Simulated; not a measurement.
**NH2S (quartet): trial inputs and their diagnosis**

2 inputs are run for NH2S (quartet) as typed; the log has to tell whether the result can be used and what must change.

The runs use an electronic-structure code, Gaussian basis; the settings change from run to run.

## 1. What is computed

The geometry is a PBE0/def2-TZVP stationary point (not a proven minimum) of the parent state, kept for this charge and spin.

4 atoms, charge 0, spin multiplicity 4.

Atoms are counted from 1 here; the program's logs count them from 0.

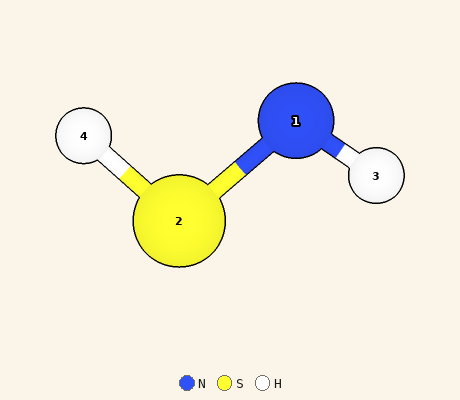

The geometry (nitrogen blue, sulfur yellow, hydrogen white); atoms are numbered from 1 in the order of the file.

Geometry (Å):

```xyz
4
charge 0, multiplicity 4
N     0.0000   -0.1878    1.0997
S     0.0000    0.0962   -0.5000
H     0.0000    0.7404    1.5312
H     0.0000   -1.1895   -0.9067
```

## 2. Attempt 1

in.yaml

```yaml
crystal:
  periodic: [false, false, false]
  atoms:
    - {symbol: N, position_ang: [0.000000, -0.187817, 1.099702]}
    - {symbol: S, position_ang: [0.000000, 0.096160, -0.500007]}
    - {symbol: H, position_ang: [0.000000, 0.740397, 1.531227]}
    - {symbol: H, position_ang: [0.000000, -1.189495, -0.906663]}
basis:
  gaussian: {orbitals: cc-pVDZ}
magnetization: {spin_polarized: false, initial_magnetization: 3}
correlation: {method: mp2, electrons: outside_noble_gas}
scf: {lower_state_search: off}
nroots: 3
```

The run is started by

```console
$ dft run in.yaml --threads 1 --pin off --events-out ev --progress --plain --max-ram 2393MiB
```

Standard output:

```text
Error: YAML parse error: error: line 13 column 1: unknown field `nroots`, expected one of crystal, accuracy, basis, kpoints, hamiltonian, magnetization, projection, total_charge, correlation, batch, efield, external_charges, scf, relax, neb, saddle, md, ramp, phonons, dielectric, real_time, elastic, magnetic_configurations, gw, evaluate, workflow, output, checkpoint, execution
  --> <input>:13:1
   |
11 | correlation: {method: mp2, electrons: outside_noble_gas}
12 | scf: {lower_state_search: off}
13 | nroots: 3
   | ^ unknown field `nroots`, expected one of crystal, accuracy, basis, kpoints, hamiltonian, magnetization, projection, total_charge, correlation, batch, efield, external_charges, scf, relax, neb, saddle, md, ramp, phonons, dielectric, real_time, elastic, magnetic_configurations, gw, evaluate, workflow, output, checkpoint, execution
```

Run time: 0.03 s. Hardware: 1 thread of AMD EPYC 9R45, shared host.

**Diagnosis.** The run was refused. The input holds a key that the program doesn't read here. To mend it, remove it or spell it as the reference does.

## 3. Attempt 2

in.yaml

```yaml
crystal:
  periodic: [false, false, false]
  atoms:
    - {symbol: N, position_ang: [0.000000, -0.099393, 0.581962]}
    - {symbol: S, position_ang: [0.000000, 0.050888, -0.264604]}
    - {symbol: H, position_ang: [0.000000, 0.391818, 0.810325]}
    - {symbol: H, position_ang: [0.000000, -0.629481, -0.479806]}
basis:
  gaussian: {orbitals: cc-pVDZ}
magnetization: {spin_polarized: false, initial_magnetization: 3}
correlation: {method: sc_nevpt2, electrons: outside_noble_gas, active_space: {window: {electrons: 5, orbitals: 5}}}
```

Launched as before.

Standard output:

```text
Functional definition: HF
  name "HF"
  cite "Fock, Z. Phys. 61, 126 (1930) doi:10.1007/BF01340294"
  parent pbe
  exchange = exact_x
  correlation = 0
414 factors; integrals over basis functions are off by at most 3.5e-4 eV
mean field evaluation 1: about -12215.8201 eV, gradient 5.1e1 eV
mean field evaluation 2: about -12215.8338 eV, gradient 5.1e1 eV
mean field evaluation 4: about -12220.9496 eV, gradient 4.7e0 eV
mean field evaluation 8: about -12221.0818 eV, gradient 2.4e-1 eV
a density is far from that of the atoms, so the factors are made again for it
450 factors; integrals over basis functions are off by at most 2.5e-4 eV
mean field evaluation 16: about -12221.0829 eV, gradient 1.1e-1 eV
mean field evaluation 32: about -12221.0829 eV, gradient 3.5e-6 eV
mean field -12221.08290771 eV, -449.1165131107 hartree, gradient 1.5e-6 eV, S^2 3.750000; 1 other end points of the search recorded, 0 dependent functions left out
reference -12221.08290771 eV, -449.1165131107 hartree; 14, 11 occupied and 28, 31 virtual orbitals, 450 factors
state -12221.44881084 eV, -449.1299598027 hartree
state -12221.44881084 eV, -449.1299598027 hartree; corrected -12227.77507953 eV, -449.3624458892 hartree
Total energy: -12227.77507953 eV, -449.3624458892 hartree
```

Run time: 0.42 s. Hardware: 1 thread of AMD EPYC 9R45, shared host.

What is wrong: The run converged, which proves nothing about the input. The coordinates are scaled by the bohr-ångström factor. The shortest distance is 0.54 Å, against 1.02 Å in the geometry of step 1. Its energy belongs to another geometry. To mend it, restore the coordinates in ångström.

## 4. How the runs ended

```
attempt                level      ended                                                     cause    time
      1  MP2 on ROHF/cc-pVDZ    refused  the input holds a key that the program doesn't read here  0.03 s
      2  NEVPT2(5,5)/cc-pVDZ  converged    the coordinates are scaled by the bohr-ångström factor  0.42 s
```

1 refused, 1 converged. The input that converges on a wrong geometry or spin is the dangerous one: no error points at it, so geometry and ⟨S²⟩ have to be checked.
